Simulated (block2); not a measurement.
# SO2 (sulfur dioxide) at DMRG/STO-6G

What is the vertical ionisation energy of SO2 (sulfur dioxide) at DMRG/STO-6G? Input form: a Python script.

The calculation is run with block2 0.5.4.

4 further runs of the same task are left out: 1 that didn't finish, 3 set aside as unsound or not needed.

**Experimental background.**

From NIST CCCBDB, for the gas: vertical ionisation energy 12.5 eV.

The results are compared with them further down.

## Step 1: Starting point

The species is SO2 (3 atoms), meant as a singlet with charge 0. SMILES: `O=S=O`. The coordinates come from a PBE0-D4/def2-TZVP relaxation.

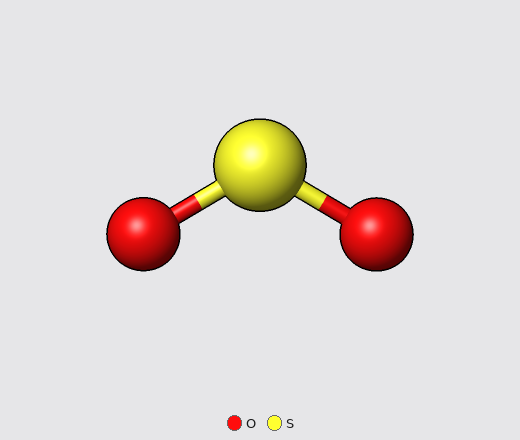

The structure, seen from a chosen angle (oxygen red, sulfur yellow).

## Step 2: The energy at DMRG/STO-6G

File job.py:

```python
import numpy as np
from pyscf import cc, dft, gto, mcscf, mp, scf
from pyblock2._pyscf.ao2mo import integrals as itg
from pyblock2.driver.core import DMRGDriver, SymmetryTypes

mol = gto.M(atom="""
O     -1.84138693     1.22057410    -0.86834805
S      0.50931899     0.67535032     0.35298194
O      1.33206795    -1.89592443     0.51536611
""", basis="sto-6g", unit="bohr", verbose=3)
print("nao                      = %d" % (mol.nao))
mf = scf.RHF(mol)
mf.conv_tol = 1e-10
mf.max_cycle = 200
mf.kernel()
if not mf.converged:
    mf = mf.newton().run(mf.mo_coeff, mf.mo_occ)
print(f"E(HF)                    = {mf.e_tot:.10f}")
# single-reference ladder for comparison
ref = mf
pt = mp.MP2(ref, frozen=7).run()
mycc = cc.CCSD(ref, frozen=7)
mycc.max_cycle = 150
mycc.kernel()
print("MP2 total energy         = %.10f" % (pt.e_tot))
if mycc.converged:
    print("E(CCSD)                  = %.10f" % (mycc.e_tot))
    print(f"E(CCSD(T))               = {mycc.e_tot + mycc.ccsd_t():.10f}")
    print("T1 diagnostic            = %.4f" % (mycc.get_t1_diagnostic()))
# a few density functionals on the same geometry and basis
ks = dft.RKS(mol, xc="bhandhlyp").set(conv_tol=1e-9, verbose=3).run()
if ks.converged:
    print("E(BHLYP)                 = %.8f" % (ks.e_tot))
ks = dft.RKS(mol, xc="revpbe").set(conv_tol=1e-9, verbose=3).run()
if ks.converged:
    print("E(revPBE)                = %.8f" % (ks.e_tot))
ks = dft.RKS(mol, xc="tpss").set(conv_tol=1e-9, verbose=3).run()
if ks.converged:
    print("E(TPSS)                  = %.8f" % (ks.e_tot))
ks = dft.RKS(mol, xc="lda,vwn5").set(conv_tol=1e-9, verbose=3).run()
if ks.converged:
    print("E(SVWN5)                 = %.8f" % (ks.e_tot))
ks = dft.RKS(mol, xc="m062x").set(conv_tol=1e-9, verbose=3).run()
if ks.converged:
    print(f"E(M06-2X)                = {ks.e_tot:.8f}")
# rotate to MP2 natural orbitals
occ_no, mo = mcscf.addons.make_natural_orbitals(mp.MP2(mf, frozen=7).run())
mf.mo_coeff = mo
ncas, n_elec, spin, ecore, h1e, g2e, orb_sym = itg.get_rhf_integrals(mf, ncore=7, ncas=12, pg_symm=False, g2e_symm=8)
driver = DMRGDriver(scratch="./tmp", symm_type=SymmetryTypes.SU2, stack_mem=1500 << 20, n_threads=1)
driver.initialize_system(n_sites=ncas, n_elec=n_elec, spin=spin, orb_sym=orb_sym)
mpo = driver.get_qc_mpo(h1e=h1e, g2e=g2e, ecore=ecore, iprint=1)
occs = np.array([1.8] * 9 + [0.2] * 3)
ket = driver.get_random_mps(tag="GS", bond_dim=50, nroots=1, occs=occs)
bond_dims = [50] * 3 + [75] * 3 + [100] * 4
noises = [0.0001] * 3 + [0.0001] * 3 + [1e-05] * 4 + [0]
thrds = [1e-08] * 10
e = driver.dmrg(mpo, ket, n_sweeps=16, tol=1e-07, bond_dims=bond_dims, noises=noises, thrds=thrds, iprint=1)
ms, dws, es = driver.get_dmrg_results()
print("DW                       = %.3e" % (dws[-1]))
print(f"final energy             = {e:.10f}")
dm1 = driver.get_1pdm(ket)
print("occupation numbers       =", np.round(np.linalg.eigvalsh(dm1)[::-1], 5).tolist())
c_act = mf.mo_coeff[:, 7:19]
dm_ao = c_act @ dm1 @ c_act.T + 2 * mf.mo_coeff[:, :7] @ mf.mo_coeff[:, :7].T
print("dipole / D               =", np.round(scf.hf.dip_moment(mol, dm_ao, verbose=0), 4).tolist())
print("max block entropy        = %.4f" % (max(driver.get_bipartite_entanglement(ket))))
# exact diagonalisation in the same space
ci = mcscf.CASCI(mf, 12, (9, 9))
ci.fix_spin_(ss=0)
ci.fcisolver.conv_tol = 1e-10
ci.fcisolver.max_cycle = 200
ci.kernel()
print(f"exact diagonalisation    = {ci.e_tot:.10f}")
```

Started as:

```bash
$ python job.py
```

What it wrote:

```text
nao                      = 19
converged SCF energy = -545.023774011462
E(HF)                    = -545.0237740115
E(RMP2) = -545.216965601194  E_corr = -0.193191589732306
E(SCS-RMP2) = -545.214932498215  E_corr = -0.191158486753001
E(CCSD) = -545.2138068150875  E_corr = -0.1900328036254607
MP2 total energy         = -545.2169656012
E(CCSD)                  = -545.2138068151
CCSD(T) correction = -0.0195772122867056
E(CCSD(T))               = -545.2333840274
T1 diagnostic            = 0.0315
converged SCF energy = -546.299994493164
E(BHLYP)                 = -546.29999449
converged SCF energy = -546.302411119069
E(revPBE)                = -546.30241112
converged SCF energy = -546.466780801464
E(TPSS)                  = -546.46678080
converged SCF energy = -543.902799404887
E(SVWN5)                 = -543.90279940
converged SCF energy = -546.282778797622
E(M06-2X)                = -546.28277880
E(RMP2) = -545.216965601194  E_corr = -0.193191589732306
E(SCS-RMP2) = -545.214932498215  E_corr = -0.191158486753001
integral symmetrize error =  0.0
integral cutoff error =  0.0
mpo terms =      11806

[... 33 lines left out ...]
Sweep =    5 | Direction = backward | Bond dimension =   75 | Noise =  1.00e-04 | Dav threshold =  1.00e-08
Time elapsed =      3.661 | E =    -545.2344535617 | DE = -1.83e-05 | DW = 3.52265e-05

Sweep =    6 | Direction =  forward | Bond dimension =  100 | Noise =  1.00e-05 | Dav threshold =  1.00e-08
Time elapsed =      4.826 | E =    -545.2344818108 | DE = -2.82e-05 | DW = 4.64675e-06

Sweep =    7 | Direction = backward | Bond dimension =  100 | Noise =  1.00e-05 | Dav threshold =  1.00e-08
Time elapsed =      6.148 | E =    -545.2345066765 | DE = -2.49e-05 | DW = 7.25309e-06

Sweep =    8 | Direction =  forward | Bond dimension =  100 | Noise =  1.00e-05 | Dav threshold =  1.00e-08
Time elapsed =      7.418 | E =    -545.2345233745 | DE = -1.67e-05 | DW = 6.73242e-06

Sweep =    9 | Direction = backward | Bond dimension =  100 | Noise =  1.00e-05 | Dav threshold =  1.00e-08
Time elapsed =      8.691 | E =    -545.2345233751 | DE = -6.54e-10 | DW = 7.46710e-06

Sweep =   10 | Direction =  forward | Bond dimension =  100 | Noise =  0.00e+00 | Dav threshold =  1.00e-08
Time elapsed =      9.902 | E =    -545.2345236992 | DE = -3.24e-07 | DW = 6.69455e-06

Sweep =   11 | Direction = backward | Bond dimension =  100 | Noise =  0.00e+00 | Dav threshold =  1.00e-08
Time elapsed =     11.090 | E =    -545.2345236999 | DE = -7.48e-10 | DW = 6.69328e-06

DW                       = 6.693e-06
final energy             = -545.2345236999
occupation numbers       = [1.99872, 1.99832, 1.99651, 1.9892, 1.98732, 1.97253, 1.96373, 1.95483, 1.77975, 0.25106, 0.06065, 0.04739]
dipole / D               = [0.6646, 0.8812, 0.4606]
max block entropy        = 0.9148
CASCI E = -545.234533924783  E(CI) = -75.0363254311675  S^2 = 0.0000000
exact diagonalisation    = -545.2345339248
```

Wall time 20 s (1 thread of Arm Neoverse V1, shared host); peak memory 0.3 GiB.

## Step 3: The doublet cation: a single-point energy at DMRG/STO-6G

File job.py:

```python
import numpy as np
from pyscf import cc, dft, gto, mcscf, mp, scf
from pyblock2._pyscf.ao2mo import integrals as itg
from pyblock2.driver.core import DMRGDriver, SymmetryTypes

mol = gto.M(atom="""
O     -0.974420     0.645900    -0.459510
S      0.269520     0.357380     0.186790
O      0.704900    -1.003280     0.272720
""", basis="sto-6g", charge=1, spin=1, verbose=3, max_memory=2000)
print("nao                            = %d" % (mol.nao))
mf = scf.ROHF(mol)
mf.conv_tol = 1e-10
mf.max_cycle = 200
mf.kernel()
if not mf.converged:
    mf = mf.newton().run(mf.mo_coeff, mf.mo_occ)
print("reference energy               = %.10f" % (mf.e_tot))
# single-reference ladder for comparison
ref = scf.UHF(mol).run(mf.make_rdm1(), conv_tol=1e-10)
pt = mp.MP2(ref, frozen=7).run()
mycc = cc.CCSD(ref, frozen=7)
mycc.max_cycle = 150
mycc.kernel()
print("MP2 total energy               = %.10f" % (pt.e_tot))
if mycc.converged:
    print(f"CCSD total energy              = {mycc.e_tot:.10f}")
    print(f"E(CCSD(T))                     = {mycc.e_tot + mycc.ccsd_t():.10f}")
# a few density functionals on the same geometry and basis
ks = dft.UKS(mol, xc="bhandhlyp").set(conv_tol=1e-9, verbose=3).run(mf.make_rdm1())
if ks.converged:
    print(f"E(BHLYP)                       = {ks.e_tot:.8f}")
ks = dft.UKS(mol, xc="revpbe").set(conv_tol=1e-9, verbose=3).run(mf.make_rdm1())
if ks.converged:
    print(f"E(revPBE)                      = {ks.e_tot:.8f}")
ks = dft.UKS(mol, xc="tpss").set(conv_tol=1e-9, verbose=3).run(mf.make_rdm1())
if ks.converged:
    print(f"E(TPSS)                        = {ks.e_tot:.8f}")
ks = dft.UKS(mol, xc="lda,vwn5").set(conv_tol=1e-9, verbose=3).run(mf.make_rdm1())
if ks.converged:
    print("E(SVWN5)                       = %.8f" % (ks.e_tot))
ks = dft.UKS(mol, xc="m062x").set(conv_tol=1e-9, verbose=3).run(mf.make_rdm1())
if ks.converged:
    print(f"E(M06-2X)                      = {ks.e_tot:.8f}")
# natural orbitals of MP2 give a compact matrix product state
occ_no, mo = mcscf.addons.make_natural_orbitals(mp.MP2(mf.to_uhf(), frozen=7).run())
mf.mo_coeff = mo
ncas, n_elec, spin, ecore, h1e, g2e, orb_sym = itg.get_rhf_integrals(mf, ncore=7, ncas=12, pg_symm=False, g2e_symm=1)
dmrg = DMRGDriver(scratch="./tmp", symm_type=SymmetryTypes.SU2, stack_mem=1500 << 20, n_threads=1)
# orbital ordering
idx = dmrg.orbital_reordering(h1e, g2e, method="fiedler")
print("orbital order:", idx.tolist())
h1e = h1e[np.ix_(idx, idx)]
g2e = g2e[np.ix_(idx, idx, idx, idx)]
orb_sym = np.array(orb_sym)[idx]
dmrg.initialize_system(n_sites=ncas, n_elec=n_elec, spin=spin, orb_sym=orb_sym)
mpo = dmrg.get_qc_mpo(h1e=h1e, g2e=g2e, ecore=ecore, iprint=0)
occs = np.array([1.8] * 8 + [1.0] * 1 + [0.2] * 3)[idx]
psi = dmrg.get_random_mps(tag="GS", bond_dim=25, nroots=1, occs=occs)
bond_dims = [25] * 3 + [50] * 4 + [75] * 2 + [100] * 2
noises = [0.001] * 3 + [0.0001] * 4 + [0.0001] * 2 + [1e-05] * 2 + [0]
thrds = [1e-09] * 11
e = dmrg.dmrg(mpo, psi, n_sweeps=17, tol=1e-07, bond_dims=bond_dims, noises=noises, thrds=thrds, iprint=1)
ms, dws, es = dmrg.get_dmrg_results()
print("max discarded weight           = %.3e" % (dws[-1]))
print("total energy                   = %.10f" % (e))
# exact diagonalisation in the same space
ci = mcscf.CASCI(mf, 12, (9, 8))
ci.fix_spin_(ss=0.75)
ci.fcisolver.conv_tol = 1e-10
ci.fcisolver.max_cycle = 200
ci.kernel()
print("FCI energy                     = %.10f" % (ci.e_tot))
```

Started as:

```bash
$ python job.py
```

What it wrote:

```text
nao                            = 19
converged SCF energy = -544.728210374575
reference energy               = -544.7282103746
converged SCF energy = -544.743039223838  <S^2> = 0.80974671  2S+1 = 2.05888
E(UMP2) = -544.975450850699  E_corr = -0.232411626861945
E(SCS-UMP2) = -544.960334844478  E_corr = -0.217295620640138
E(UCCSD) = -544.9618158607307  E_corr = -0.2187766368930976
MP2 total energy               = -544.9754508507
CCSD total energy              = -544.9618158607
UCCSD(T) correction = -0.0257256521610747
E(CCSD(T))                     = -544.9875415129
converged SCF energy = -545.999132229511  <S^2> = 0.77100958  2S+1 = 2.0209004
E(BHLYP)                       = -545.99913223
converged SCF energy = -546.023101589263  <S^2> = 0.75261973  2S+1 = 2.002618
E(revPBE)                      = -546.02310159
converged SCF energy = -546.183075435107  <S^2> = 0.75372416  2S+1 = 2.0037207
E(TPSS)                        = -546.18307544
converged SCF energy = -543.618787883542  <S^2> = 0.7516115  2S+1 = 2.0016109
E(SVWN5)                       = -543.61878788
converged SCF energy = -545.980148329396  <S^2> = 0.76302878  2S+1 = 2.0129866
E(M06-2X)                      = -545.98014833
E(UMP2) = -544.985176232904  E_corr = -0.256965858328536
E(SCS-UMP2) = -544.968986480952  E_corr = -0.240776106376679
orbital order: [11, 3, 6, 8, 10, 5, 2, 0, 1, 7, 9, 4]

Sweep =    0 | Direction =  forward | Bond dimension =   25 | Noise =  1.00e-03 | Dav threshold =  1.00e-09
Time elapsed =      0.341 | E =    -544.9325242913 | DW = 3.10143e-04

Sweep =    1 | Direction = backward | Bond dimension =   25 | Noise =  1.00e-03 | Dav threshold =  1.00e-09
Time elapsed =      0.655 | E =    -544.9807422642 | DE = -4.82e-02 | DW = 9.72284e-04

Sweep =    2 | Direction =  forward | Bond dimension =   25 | Noise =  1.00e-03 | Dav threshold =  1.00e-09
Time elapsed =      0.966 | E =    -544.9837970739 | DE = -3.05e-03 | DW = 1.00738e-03

Sweep =    3 | Direction = backward | Bond dimension =   50 | Noise =  1.00e-04 | Dav threshold =  1.00e-09
Time elapsed =      1.463 | E =    -544.9892582823 | DE = -5.46e-03 | DW = 8.65977e-05

Sweep =    4 | Direction =  forward | Bond dimension =   50 | Noise =  1.00e-04 | Dav threshold =  1.00e-09
Time elapsed =      2.235 | E =    -544.9900580756 | DE = -8.00e-04 | DW = 1.70928e-04

Sweep =    5 | Direction = backward | Bond dimension =   50 | Noise =  1.00e-04 | Dav threshold =  1.00e-09
Time elapsed =      2.925 | E =    -544.9904896574 | DE = -4.32e-04 | DW = 1.86482e-04

Sweep =    6 | Direction =  forward | Bond dimension =   50 | Noise =  1.00e-04 | Dav threshold =  1.00e-09
Time elapsed =      3.636 | E =    -544.9905020454 | DE = -1.24e-05 | DW = 1.85971e-04

Sweep =    7 | Direction = backward | Bond dimension =   75 | Noise =  1.00e-04 | Dav threshold =  1.00e-09
Time elapsed =      4.604 | E =    -544.9910907465 | DE = -5.89e-04 | DW = 6.05905e-05

Sweep =    8 | Direction =  forward | Bond dimension =   75 | Noise =  1.00e-04 | Dav threshold =  1.00e-09
Time elapsed =      5.896 | E =    -544.9911494090 | DE = -5.87e-05 | DW = 5.50857e-05

Sweep =    9 | Direction = backward | Bond dimension =  100 | Noise =  1.00e-05 | Dav threshold =  1.00e-09
Time elapsed =      7.437 | E =    -544.9913403161 | DE = -1.91e-04 | DW = 1.62064e-05

Sweep =   10 | Direction =  forward | Bond dimension =  100 | Noise =  1.00e-05 | Dav threshold =  1.00e-09
Time elapsed =      9.353 | E =    -544.9913850527 | DE = -4.47e-05 | DW = 1.95888e-05

Sweep =   11 | Direction = backward | Bond dimension =  100 | Noise =  0.00e+00 | Dav threshold =  1.00e-08
Time elapsed =     10.822 | E =    -544.9913936460 | DE = -8.59e-06 | DW = 1.88358e-05

Sweep =   12 | Direction =  forward | Bond dimension =  100 | Noise =  0.00e+00 | Dav threshold =  1.00e-08
Time elapsed =     12.305 | E =    -544.9913939296 | DE = -2.84e-07 | DW = 1.88380e-05

Sweep =   13 | Direction = backward | Bond dimension =  100 | Noise =  0.00e+00 | Dav threshold =  1.00e-08
Time elapsed =     13.748 | E =    -544.9913940018 | DE = -7.23e-08 | DW = 1.88582e-05

max discarded weight           = 1.886e-05
total energy                   = -544.9913940018
CASCI E = -544.991439308273  E(CI) = -74.7905092832016  S^2 = 0.7500000
FCI energy                     = -544.9914393083
```

Run time: 33 s. Hardware: 1 thread of Arm Neoverse V1, shared host; peak memory 0.3 GiB.

## Step 4: Results

Level: DMRG/STO-6G, 7 core orbitals frozen.

| quantity | value |
| --- | --- |
| run 1, DMRG/STO-6G: total energy | -545.23452 Eh |
| run 1, DMRG/STO-6G: dipole moment (of the density that the program reports) | 1.20 D |
| run 1, DMRG/STO-6G: T1 diagnostic of the CCSD step | 0.032 |
| doublet cation: total energy | -544.99139 Eh |
| vertical ionisation energy (to the doublet cation) | 6.616 eV |

What this shows: Removing an electron at fixed nuclei costs 6.62 eV (638 kJ/mol). The measured vertical value is 12.50 eV (NIST CCCBDB): this level is 5.88 eV (47 %) too low. In a minimal basis such a difference can be off by several eV, whatever the method. The T1 diagnostic (run 1, DMRG/STO-6G) of 0.032 is above the customary mark for such species, so a single reference may not serve.
